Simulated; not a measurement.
# LiAl2O3: a trial structure relaxed, part 2 of 4

Where does this trial cell of LiAl2O3 go when cell and atoms are let free?

DFT PBE, scalar-relativistic, plane waves, PAW.

## (4) A loose first relaxation

File input.yaml:

```yaml
crystal:
  lattice:
    - [2.0526288, 1.18508579, 2.46649778]
    - [-2.0526288, 1.18508579, 2.46649778]
    - [0.0, -2.37017158, 2.46649778]
  atoms:
    - { symbol: Li, position: [0.0, 0.0, 0.0] }
    - { symbol: Al, position: [0.334977, 0.334977, 0.334977] }
    - { symbol: Al, position: [0.665023, 0.665023, 0.665023] }
    - { symbol: O, position: [0.161273, 0.838727, 0.5] }
    - { symbol: O, position: [0.5, 0.161273, 0.838727] }
    - { symbol: O, position: [0.838727, 0.5, 0.161273] }
basis:
  ecutwfc: 420
kpoints:
  mp_grid: { grid: [6, 6, 6] }
hamiltonian:
  xc: pbe
scf:
  occupations: { method: gaussian, width: 0.1 }
  lower_state_search: "off"
output:
  forces: true
  stress: true
  eigenvalues: true
relax:
  adjacent_minimum: "off"
  f_tol: 0.04
  max_steps: 70
  cell: { stress_tol: 0.4 }
```

Launch:

```console
> dft run input.yaml --threads 1 --pin off --max-ram 2560MiB --backend cpu --events-out ev --progress --plain --runs-dir out
```

Log:

```text
Warning: RAYON_NUM_THREADS=1 ignored (pool sized by the plan → 1); use --threads N
Engine: dft, x86_64-unknown-linux-gnu
Pseudopotentials: kind: paw
Pseudopotential: Li, paw, valence charge 3, recommended cutoff 420 eV (normal), Li.paw
Pseudopotential: Al, paw, valence charge 3, recommended cutoff 420 eV (normal), Al.paw
Pseudopotential: O, paw, valence charge 6, recommended cutoff 420 eV (normal), O.paw
Functional definition: PBE
  parameter kappa = 0.804
  parameter beta = 0.06672455060314922
  exchange = pbe_x(kappa = kappa, mu = beta*pi^2/3)
  correlation = pbe_c(beta = beta)
Crystal: 6 atoms, lattice volume = 35.999 Å³
Basis set: ecut = 420 eV, 693 PW (Γ), exchange–correlation on 48×48×48 points (8 copies of the dense FFT grid, shifted against one another)
Bands: 20, of which v1, the nominal top of the filled ones, is band 14 counted from 1 (13 counted from 0)
Symmetry: 6 space group operations
Space group: R32 (ITA 155), of the structure as read, at distance tolerance 3.3e-5 Å
k-points: 32 of 216 (time reversal used)
Non-local potential: Li, projectors of the file, l = 0: 3, l = 1: 2, l = 2: 1
Non-local potential: Al, projectors of the file, l = 0: 2, l = 1: 2, l = 2: 1
Non-local potential: O, projectors of the file, l = 0: 2, l = 1: 2, l = 2: 1
PAW form: soft (Blöchl's): semilocal exchange-correlation on the pseudo side does not see the compensation charge
PAW one-centre angular grid: Li, 110 points (default); XC on 64 Gauss nodes
PAW one-centre angular grid: Al, 110 points (default); XC on 64 Gauss nodes
PAW one-centre angular grid: O, 110 points (default); XC on 64 Gauss nodes
Initial density: superposition of atomic densities (neutral atoms: chi_scale 0, normalization atom), corrected by the library's trained network
Initial wavefunctions: pseudopotential atomic-orbital guess
Functional: x = pbe(κ = 0.804, μ = 0.2195149727645171), c = pbe(β = 0.06672455060314922)
SCF iter   1: F=—  HF=-2980.421153 eV  |F-HF|=—  |Δ(HF+E_count)|=         —  Δρ=1.73e-2  dr2=1.06e-1  ethr=1.77e-3  ⟨swp⟩=6.9  Hψ=3916  notcnv=0
preconditioner: auto → Kerker (q_TF=auto, 2.601 Å⁻¹)  [metal: Δε(μ)=0.019 eV  Ē_g=19.347 eV  σ=0.100 eV  W_gap=0.11  n_scr=14 (ndim 8)  ℏωp=30.9 eV  f_vac=0.000  D(μ)=0.97/eV (n_scr^D=6)]
SCF iter   2: F=—  HF=-2980.394225 eV  |F-HF|=—  |Δ(HF+E_count)|=   2.69e-2  Δρ=7.68e-3  dr2=2.39e-2  ethr=3.93e-4  ⟨swp⟩=2.0  Hψ=1025  notcnv=0  defer=35
SCF iter   3: F=—  HF=-2980.388976 eV  |F-HF|=—  |Δ(HF+E_count)|=   5.25e-3  Δρ=3.37e-3  dr2=4.45e-3  ethr=8.87e-5  ⟨swp⟩=2.0  Hψ=863  notcnv=0  defer=35
SCF iter   4: F=—  HF=-2980.387677 eV  |F-HF|=—  |Δ(HF+E_count)|=   1.30e-3  Δρ=5.44e-4  dr2=8.13e-5  ethr=1.65e-5  ⟨swp⟩=2.0  Hψ=1030  notcnv=0  defer=35
SCF iter   5: F=—  HF=-2980.387837 eV  |F-HF|=—  |Δ(HF+E_count)|=   1.60e-4  Δρ=1.76e-4  dr2=9.85e-6  ethr=3.01e-7  ⟨swp⟩=2.0  Hψ=1005  notcnv=0  defer=36
SCF iter   6: F=—  HF=-2980.387834 eV  |F-HF|=—  |Δ(HF+E_count)|=   3.12e-6  Δρ=2.82e-5  dr2=3.12e-7  ethr=3.65e-8  ⟨swp⟩=2.2  Hψ=914  notcnv=0  defer=36
SCF iter   7: F=-2980.387833 eV  HF=-2980.387833 eV  |F-HF|=5.93e-9  |Δ(HF+E_count)|=   1.35e-7  Δρ=6.60e-6  dr2=1.27e-8  ethr=3.70e-10  ⟨swp⟩=9.5  Hψ=3240  notcnv=0
SCF 1 converged in 7 iterations: F = -2980.387833 eV  dr2 = 1.27e-8
relax step   1: F+E_penalty+E_count = -2980.38783345 eV  Δ(F+E_penalty+E_count) = +0.000e0 eV  max|allowed force component| = 1.170e0 eV/Å  Δτ_max = 0.0000 Å  P = +119.305 GPa  Ω = 35.999 Å³  (7 SCF iters, dr2 threshold 1.00e-7 eV, accepted)
Crystal: 6 atoms, lattice volume = 39.538 Å³
Basis set: ecut = 420 eV, 777 PW (Γ), exchange–correlation on 48×48×48 points (8 copies of the dense FFT grid, shifted against one another)
Initial density: handed on by an earlier stage of this run
Initial wavefunctions: those handed on with the density
iter 1 solved again at ethr=4.29e-4 eV; its pass at ethr=3.10e-3 eV (dr2=1.16e-1 eV) is discarded
SCF iter   1: F=—  HF=-2982.988132 eV  |F-HF|=—  |Δ(HF+E_count)|=         —  Δρ=2.01e-2  dr2=1.16e-1  ethr=4.29e-4  ⟨swp⟩=1.0  Hψ=3915  notcnv=0
preconditioner: auto → none  [insulator: Δε(μ)=0.164 eV  Ē_g=18.424 eV  σ=0.100 eV  W_gap=0.75  n_scr=14 (ndim 8)  ℏωp=29.5 eV  f_vac=0.000  D(μ)=0.47/eV (n_scr^D=0)  ε∞_Penn≈3.6]
SCF iter   2: F=—  HF=-2982.950566 eV  |F-HF|=—  |Δ(HF+E_count)|=   3.76e-2  Δρ=5.25e-3  dr2=5.51e-3  ethr=4.29e-4  ⟨swp⟩=2.2  Hψ=1104  notcnv=0
SCF iter   3: F=—  HF=-2982.948520 eV  |F-HF|=—  |Δ(HF+E_count)|=   2.05e-3  Δρ=1.59e-3  dr2=3.58e-4  ethr=2.04e-5  ⟨swp⟩=2.2  Hψ=1119  notcnv=0
SCF iter   4: F=—  HF=-2982.948453 eV  |F-HF|=—  |Δ(HF+E_count)|=   6.76e-5  Δρ=6.43e-5  dr2=5.69e-7  ethr=1.33e-6  ⟨swp⟩=2.6  Hψ=1050  notcnv=0
iter 5 did not close the SCF: its close was put off for the readings that it lacked (scf_convergence_deferred on its scf_iter line)
SCF iter   5: F=-2982.948453 eV  HF=-2982.948453 eV  |F-HF|=2.05e-10  |Δ(HF+E_count)|=   5.42e-7  Δρ=8.79e-6  dr2=1.62e-8  ethr=2.11e-9  ⟨swp⟩=2.1  Hψ=1012  notcnv=0
SCF iter   6: F=-2982.948453 eV  HF=-2982.948453 eV  |F-HF|=2.04e-10  |Δ(HF+E_count)|=   5.50e-9  Δρ=1.22e-6  dr2=4.70e-10  ethr=5.98e-11  ⟨swp⟩=3.6  Hψ=2443  notcnv=0
SCF 2 converged in 6 iterations: F = -2982.948453 eV  dr2 = 4.70e-10
relax step   2: F+E_penalty+E_count = -2982.94845342 eV  Δ(F+E_penalty+E_count) = -2.561e0 eV  max|allowed force component| = 1.154e0 eV/Å  Δτ_max = 0.0280 Å  P = +73.269 GPa  Ω = 39.538 Å³  energy of the carried Pulay correction = -2.067e-2 eV  (6 SCF iters, dr2 threshold 6.00e-7 eV, accepted)
Crystal: 6 atoms, lattice volume = 44.785 Å³
Basis set: ecut = 420 eV, 885 PW (Γ), exchange–correlation on 48×48×48 points (8 copies of the dense FFT grid, shifted against one another)
iter 1 solved again at ethr=8.03e-4 eV; its pass at ethr=3.10e-3 eV (dr2=2.17e-1 eV) is discarded
SCF iter   1: F=—  HF=-2984.602137 eV  |F-HF|=—  |Δ(HF+E_count)|=         —  Δρ=2.47e-2  dr2=2.18e-1  ethr=8.03e-4  ⟨swp⟩=1.0  Hψ=3803  notcnv=0
preconditioner: auto → none  [insulator: Δε(μ)=0.275 eV  Ē_g=16.855 eV  σ=0.100 eV  W_gap=0.82  n_scr=14 (ndim 8)  ℏωp=27.7 eV  f_vac=0.000  D(μ)=0.40/eV (n_scr^D=0)  ε∞_Penn≈3.7]
SCF iter   2: F=—  HF=-2984.533967 eV  |F-HF|=—  |Δ(HF+E_count)|=   6.82e-2  Δρ=5.16e-3  dr2=9.93e-3  ethr=8.03e-4  ⟨swp⟩=2.1  Hψ=1110  notcnv=0
SCF iter   3: F=—  HF=-2984.530210 eV  |F-HF|=—  |Δ(HF+E_count)|=   3.76e-3  Δρ=1.56e-3  dr2=5.43e-4  ethr=3.68e-5  ⟨swp⟩=2.3  Hψ=1160  notcnv=0
SCF iter   4: F=—  HF=-2984.530084 eV  |F-HF|=—  |Δ(HF+E_count)|=   1.25e-4  Δρ=8.95e-5  dr2=1.88e-6  ethr=2.01e-6  ⟨swp⟩=2.5  Hψ=998  notcnv=0
SCF iter   5: F=—  HF=-2984.529930 eV  |F-HF|=—  |Δ(HF+E_count)|=   1.54e-4  Δρ=2.15e-5  dr2=1.29e-7  ethr=2.22e-9  ⟨swp⟩=5.4  Hψ=3377  notcnv=0
SCF iter   6: F=-2984.529930 eV  HF=-2984.529930 eV  |F-HF|=1.76e-9  |Δ(HF+E_count)|=   3.96e-9  Δρ=3.40e-6  dr2=4.96e-9  ethr=4.78e-10  ⟨swp⟩=2.1  Hψ=2084  notcnv=0
SCF 3 converged in 6 iterations: F = -2984.529930 eV  dr2 = 4.96e-9
relax step   3: F+E_penalty+E_count = -2984.52993032 eV  Δ(F+E_penalty+E_count) = -1.581e0 eV  max|allowed force component| = 5.505e-1 eV/Å  Δτ_max = 0.0246 Å  P = +27.885 GPa  Ω = 44.785 Å³  energy of the carried Pulay correction = -4.800e-2 eV  (6 SCF iters, dr2 threshold 6.00e-7 eV, accepted)
[... from here on, the SCF cycles and remarks between the steps are left out ...]
relax step   4: F+E_penalty+E_count = -2985.06996521 eV  Δ(F+E_penalty+E_count) = -5.400e-1 eV  max|allowed force component| = 2.035e-1 eV/Å  Δτ_max = 0.0283 Å  P = +4.715 GPa  Ω = 48.791 Å³  energy of the carried Pulay correction = -6.663e-2 eV  (6 SCF iters, dr2 threshold 6.00e-7 eV, accepted)
relax step   5: F+E_penalty+E_count = -2985.09203520 eV  Δ(F+E_penalty+E_count) = -2.207e-2 eV  max|allowed force component| = 9.052e-2 eV/Å  Δτ_max = 0.0093 Å  P = +0.518 GPa  Ω = 49.717 Å³  energy of the carried Pulay correction = -7.069e-2 eV  (5 SCF iters, dr2 threshold 6.00e-7 eV, accepted)
relax step   6: F+E_penalty+E_count = -2985.09272782 eV  Δ(F+E_penalty+E_count) = -6.926e-4 eV  max|allowed force component| = 3.783e-2 eV/Å  Δτ_max = 0.0093 Å  P = +0.054 GPa  Ω = 49.818 Å³  energy of the carried Pulay correction = -7.113e-2 eV  (4 SCF iters, dr2 threshold 6.00e-7 eV, accepted)
relax step   7: F+E_penalty+E_count = -2985.59043085 eV  Δ(F+E_penalty+E_count) = -4.977e-1 eV  max|allowed force component| = 8.062e-2 eV/Å  Δτ_max = 0.0000 Å  P = +11.045 GPa  Ω = 49.818 Å³  stress off target by 1.32e1 GPa  SCF on the basis re-selected at this cell (its energy is not comparable with the rows above)  (6 SCF iters)
relax step   8: F+E_penalty+E_count = -2985.59823199 eV  Δ(F+E_penalty+E_count) = -7.801e-3 eV  max|allowed force component| = 7.232e-1 eV/Å  Δτ_max = 0.0754 Å  P = +3.478 GPa  Ω = 52.475 Å³  energy of the carried Pulay correction = -1.565e-2 eV  (6 SCF iters, dr2 threshold 6.00e-7 eV, accepted)
relax step   9: F+E_penalty+E_count = -2985.68291927 eV  Δ(F+E_penalty+E_count) = -8.469e-2 eV  max|allowed force component| = 2.557e-1 eV/Å  Δτ_max = 0.0451 Å  P = +2.277 GPa  Ω = 52.818 Å³  energy of the carried Pulay correction = -1.818e-2 eV  (6 SCF iters, dr2 threshold 6.00e-7 eV, accepted)
relax step  10: F+E_penalty+E_count = -2985.70717519 eV  Δ(F+E_penalty+E_count) = -2.426e-2 eV  max|allowed force component| = 2.419e-2 eV/Å  Δτ_max = 0.0441 Å  P = -0.088 GPa  Ω = 53.977 Å³  energy of the carried Pulay correction = -2.777e-2 eV  (6 SCF iters, dr2 threshold 6.00e-7 eV, accepted)
iter 1 solved again at ethr=3.12e-7 eV; its pass at ethr=3.10e-3 eV (dr2=8.43e-5 eV) is discarded
SCF iter   1: F=—  HF=-2985.736739 eV  |F-HF|=—  |Δ(HF+E_count)|=         —  Δρ=9.62e-4  dr2=7.55e-5  ethr=3.12e-7  ⟨swp⟩=2.2  Hψ=4772  notcnv=0
preconditioner: auto → none  [insulator: Δε(μ)=0.126 eV  Ē_g=14.975 eV  σ=0.100 eV  W_gap=0.59  n_scr=14 (ndim 8)  ℏωp=25.3 eV  f_vac=0.000  D(μ)=0.91/eV (n_scr^D=6)  ε∞_Penn≈3.8]
SCF iter   2: F=—  HF=-2985.736900 eV  |F-HF|=—  |Δ(HF+E_count)|=   1.61e-4  Δρ=4.27e-4  dr2=1.18e-5  ethr=2.80e-7  ⟨swp⟩=2.5  Hψ=998  notcnv=0
SCF iter   3: F=—  HF=-2985.736962 eV  |F-HF|=—  |Δ(HF+E_count)|=   6.18e-5  Δρ=8.40e-5  dr2=4.30e-7  ethr=4.38e-8  ⟨swp⟩=2.2  Hψ=1000  notcnv=0
SCF iter   4: F=—  HF=-2985.736965 eV  |F-HF|=—  |Δ(HF+E_count)|=   3.54e-6  Δρ=6.53e-6  dr2=7.31e-9  ethr=1.59e-9  ⟨swp⟩=2.0  Hψ=1041  notcnv=0
iter 5 did not close the SCF: its close was put off for the readings that it lacked (scf_convergence_deferred on its scf_iter line)
SCF iter   5: F=-2985.736965 eV  HF=-2985.736965 eV  |F-HF|=6.37e-12  |Δ(HF+E_count)|=   1.31e-8  Δρ=1.80e-7  dr2=1.37e-11  ethr=2.71e-11  ⟨swp⟩=2.1  Hψ=1003  notcnv=0
SCF iter   6: F=-2985.736965 eV  HF=-2985.736965 eV  |F-HF|=1.36e-12  |Δ(HF+E_count)|=  1.32e-11  Δρ=5.01e-8  dr2=1.96e-12  ethr=1.00e-12  ⟨swp⟩=1.7  Hψ=1448  notcnv=0
SCF 11 converged in 6 iterations: F = -2985.736965 eV  dr2 = 1.96e-12
relax step  11: F+E_penalty+E_count = -2985.73696506 eV  Δ(F+E_penalty+E_count) = -2.979e-2 eV  max|allowed force component| = 2.536e-2 eV/Å  Δτ_max = 0.0000 Å  P = +0.020 GPa  Ω = 53.977 Å³  stress off target by 2.96e-1 GPa  SCF on the basis re-selected at this cell (its energy is not comparable with the rows above)  (6 SCF iters)
basis re-selected at this cell: Δ(F+E_penalty+E_count) = -2.979e-2 eV, ΔP = +0.108 GPa vs the last step (what re-selecting the basis moved, of the pressure what is left beyond the Pulay correction that the steps carried, after the strain that the cell walked since its last selection, with what the two solves' SCF thresholds leave and, on support functions, any second-order correction that the steps lacked; it is no measure of the basis error at this ecutwfc). This SCF's stress stands 2.96e-1 GPa from its target on what of the cell is left free (relax.cell.stress_tol is 4.00e-1 GPa) and its largest allowed force component is 2.54e-2 eV/Å (relax.f_tol is 4.00e-2 eV/Å): within both
SCF converged after 6 iterations
Free energy (F): -2985.736965 eV
Harris-Foulkes:  -2985.736965 eV  (|F-HF|=1.36e-12)
Internal energy: -2985.732395 eV  (E = F + TS)
E sigma→0 (E₀):  -2985.734680 eV
Entropy (-TS):   -0.004570 eV (-0.762 meV/atom)
Fermi energy:    11.646543 eV
--- Per-component energies (eV) ---
  E_band       = -52.342336
  E_kinetic    = 603.423359
  E_local      = -1110.688908  (includes V_loc(G=0)·N_el)
  E_nonlocal   = 128.815945
  E_hartree    = 406.291280
  E_xc         = -316.028934
  E_vxc        = -360.416159  (∫ρ·V_xc dr)
  E_paw        = -1428.828304  (= ΣΔE_a)
  E_vpaw       = -126.066453  (= ΣTr[D̂ρ^β])
  E_aug_tail   = 0.007318  (compensation charges beyond the density's cutoff)
  E_ewald      = -1268.724151
  E_smearing   = -0.004570  (= −TS)
  E_closure    = 0.000000  (closes the sum)
  Σ components = -2985.736965   (vs F -2985.736965, Δ=0.00e0)
--- Forces (eV/Å), atoms counted from 1 ---
  atom   1  Li     0.00000000    -0.00000000     0.00000000
  atom   2  Al     0.00000000    -0.00000000     0.02461067
  atom   3  Al     0.00000000     0.00000000    -0.02461067
  atom   4  O      0.02536210     0.00000000     0.00000000
  atom   5  O     -0.01268105     0.02196422     0.00000000
  atom   6  O     -0.01268105    -0.02196422     0.00000000
  max |Σ_I F_I| component: 2.85e-16 eV/Å
--- Stress (GPa, compression-positive) ---
        0.178478       0.000000       0.000000
        0.000000       0.178478       0.000000
       -0.000000       0.000000      -0.295891
  P = ⅓ Tr σ = 0.0204 GPa (0.204 kbar)
--- Band table (eV; the first three rows and the last of 32) ---
  k-point 0: bands = ["-36.3541", "-11.5634", "-9.3463", "-9.3463", "2.6181", "2.7314", "2.7314", "3.1623", "3.7755", "3.7755", "5.6548", "6.0601", "6.0601", "8.7983", "12.5768", "12.5768", "14.0939", "18.6197", "19.2236", "19.7495"]
  k-point 1: bands = ["-36.3539", "-11.4371", "-9.5759", "-9.2576", "2.0510", "2.5254", "2.7278", "3.6117", "3.8270", "4.4643", "5.2229", "5.6030", "5.9734", "9.6378", "11.9392", "13.1456", "14.7605", "18.5409", "18.9165", "19.0649"]
  k-point 2: bands = ["-36.3534", "-11.0920", "-9.9732", "-9.2383", "1.7537", "2.3720", "2.4213", "3.9269", "4.1296", "4.4836", "5.0230", "5.5190", "5.7421", "10.7868", "11.7360", "13.6227", "16.0232", "17.5798", "18.2467", "18.7102"]
  k-point 31: bands = ["-36.3512", "-10.3599", "-9.8010", "-9.8010", "-0.3536", "1.4498", "2.4895", "2.4895", "3.7497", "5.1345", "5.1345", "6.6928", "6.6928", "14.2072", "14.2072", "14.3513", "14.9084", "16.5699", "18.4373", "18.4373"]
--- Relaxed structure (9 steps of the walk, 9 accepted, 2 SCFs on fresh bases) ---
  F+E_penalty+E_count = -2985.73696506 eV   max|allowed force component| = 2.536e-2 eV/Å   (the final SCF, on the basis selected at the relaxed cell)
  cell:  # Å, volume = 53.9774 Å³
    - [2.4348920262449707, 1.4057855668002068, 2.6282209573909845]
    - [-2.4348920262449707, 1.4057855668002068, 2.6282209573909845]
    - [7.007323434985184e-37, -2.8115711336004137, 2.6282209573909845]
  atoms:
    - { symbol: Li, position: [5.80996814766587e-19, 8.800849279147516e-20, 1.51528192093527e-19] }
    - { symbol: Al, position: [0.3241691351490407, 0.3241691351490407, 0.3241691351490407] }
    - { symbol: Al, position: [0.6758308648509593, 0.6758308648509593, 0.6758308648509593] }
    - { symbol: O, position: [0.18114044381210398, 0.818859556187896, 0.5] }
    - { symbol: O, position: [0.49999999999999994, 0.18114044381210392, 0.8188595561878962] }
    - { symbol: O, position: [0.818859556187896, 0.5, 0.18114044381210398] }
```

Wall time 68 s (1 thread of Intel Xeon at 2.50GHz (Skylake/Cascade Lake), shared host); peak memory 0.38 GiB.

Step by step:

| step | energy from step 1 (eV/cell) | largest force component (eV/Å) | pressure (GPa) | volume (Å³) |
| --- | --- | --- | --- | --- |
| 1 | 0.0000 | 1.1697 | 119.30 | 36.00 |
| 2 | -2.5606 | 1.1536 | 73.27 | 39.54 |
| 3 | -4.1421 | 0.5505 | 27.89 | 44.78 |
| 4 | -4.6821 | 0.2035 | 4.72 | 48.79 |
| 5 | -4.7042 | 0.0905 | 0.52 | 49.72 |
| 6 | -4.7049 | 0.0378 | 0.05 | 49.82 |
| 7 | -5.2026 | 0.0806 | 11.04 | 49.82 |
| 8 | -5.2104 | 0.7232 | 3.48 | 52.47 |
| 9 | -5.2951 | 0.2557 | 2.28 | 52.82 |
| 10 | -5.3193 | 0.0242 | -0.09 | 53.98 |
| 11 | -5.3491 | 0.0254 | 0.02 | 53.98 |

Step 1 is the start. Steps 7, 11 each repeat the geometry before them on a plane-wave basis chosen anew, so the energy can jump there without any move.

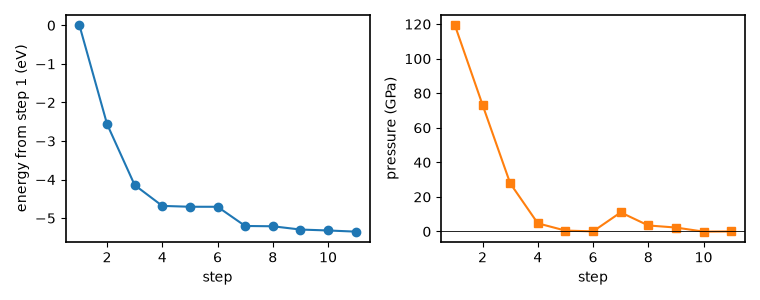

Energy and pressure along the relaxation.

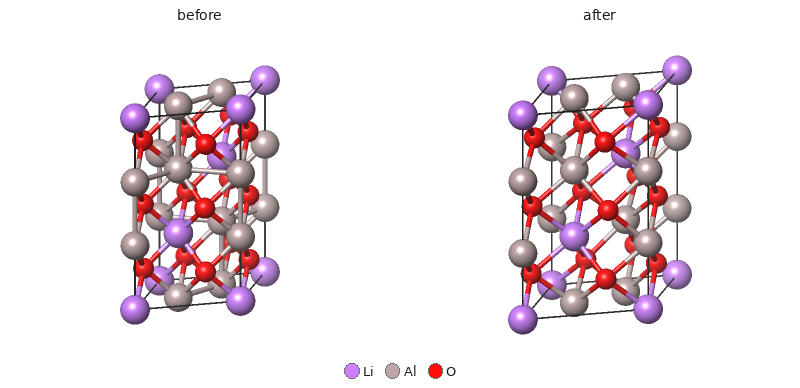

Before and after, at one scale.

Lengths and angles in the start's conventional setting:

|  | before | after | change |
| --- | --- | --- | --- |
| a (Å) | 4.105 | 4.870 | +18.6 % |
| b (Å) | 4.105 | 4.870 | +18.6 % |
| c (Å) | 7.399 | 7.885 | +6.6 % |
| volume (Å³/atom) | 6.00 | 9.00 | +49.9 % |
| shortest distance (Å) | 1.834 | 2.073 | +13.0 % |
| space group (0.01 Å) | R32 | R32 | same |

The run keeps the 6 symmetry operations of the start, so it could not have lowered the symmetry.

## (5) Spin check on a coarse mesh

File input.yaml:

```yaml
crystal:
  lattice:
    - [2.4348920262, 1.4057855668, 2.6282209574]
    - [-2.4348920262, 1.4057855668, 2.6282209574]
    - [0.0, -2.8115711336, 2.6282209574]
  atoms:
    - { symbol: Li, position: [0.0, 0.0, 0.0] }
    - { symbol: Al, position: [0.3241691351, 0.3241691351, 0.3241691351] }
    - { symbol: Al, position: [0.6758308649, 0.6758308649, 0.6758308649] }
    - { symbol: O, position: [0.1811404438, 0.8188595562, 0.5], spin: 1.0 }
    - { symbol: O, position: [0.5, 0.1811404438, 0.8188595562], spin: 1.0 }
    - { symbol: O, position: [0.8188595562, 0.5, 0.1811404438], spin: 1.0 }
basis:
  ecutwfc: 420
kpoints:
  mp_grid: { grid: [6, 6, 6] }
hamiltonian:
  xc: pbe
scf:
  occupations: { method: gaussian, width: 0.1 }
  lower_state_search: "off"
output:
  forces: true
  stress: true
  eigenvalues: true
  populations: true
magnetization:
  spin_polarized: true
```

Launch:

```console
> dft run input.yaml --threads 1 --pin off --max-ram 2560MiB --backend cpu --events-out ev --progress --plain --runs-dir out
```

Log, shortened:

```text
[...]
SCF converged after 15 iterations
Magnetization: 0.0000 μB (13.5000 up, 13.5000 down)
Absolute magnetization: 0.0000 μB (∫|ρ↑−ρ↓|, with the PAW one-centre terms)
Spin contamination: 0.0000 ħ² per cell (⟨S²⟩ above its minimum at these occupations)
[...]
--- Löwdin populations: 6 sites ---
  site symbol       q [e]    m [muB]
     0     Li      2.1956     0.0000
     1     Al      2.0687     0.0000
     2     Al      2.0687     0.0000
     3      O      6.8023    -0.0000
     4      O      6.8023    -0.0000
     5      O      6.8023    -0.0000
  spilling = 0.009638 (of n_electrons = 27.000000)
```

Wall time 25 s (1 thread of Intel Xeon at 2.50GHz (Skylake/Cascade Lake), shared host); peak memory 0.39 GiB.

Per atom:

```tsv
atom	Löwdin electrons
Li1	2.20
Al2	2.07
Al3	2.07
O4	6.80
O5	6.80
O6	6.80
```

The Löwdin counts miss 0.26 of the 27 electrons, which the atomic orbitals do not span, so they are no charges.

The same cell is solved with trial moments on O. The largest site moment that stays is 0.00 μB and the cell's total 0.00 μB. The workflow keeps spin only above 0.25 μB on a site, so the next run goes without spin.

[end of part 2 of 4]
